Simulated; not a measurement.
# How the lattice of CaO takes up heat

Lime (CaO) in the cubic space group Fm3̄m, a = 4.831 Å. The phonons behind the curve were computed with PBE by linear response on a 4 × 4 × 4 mesh of wavevectors (a plane-wave cutoff of 420 eV and 8 × 8 × 8 k-points), at the computed lattice constants.

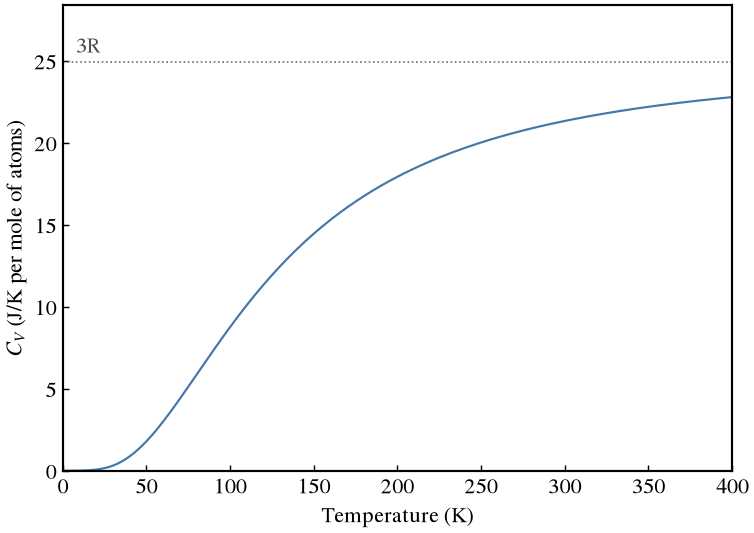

At 300 K the heat capacity is 21.3 J/K per mole of atoms, 86 % of the classical 3R = 24.9. Half of 3R is reached at 130 K and 90 % at 368 K. The highest phonon frequency is 537 cm⁻¹, which corresponds to 772 K: far below that temperature the stiffest modes are hardly excited. All of this is harmonic, at constant volume.

The run (DFPT phonons, PBE, CaO, 2 atoms, k-mesh 8×8×8, cutoff 420 eV, q-mesh 4×4×4) took 35 s on 4 threads of Arm Neoverse V1, shared host.
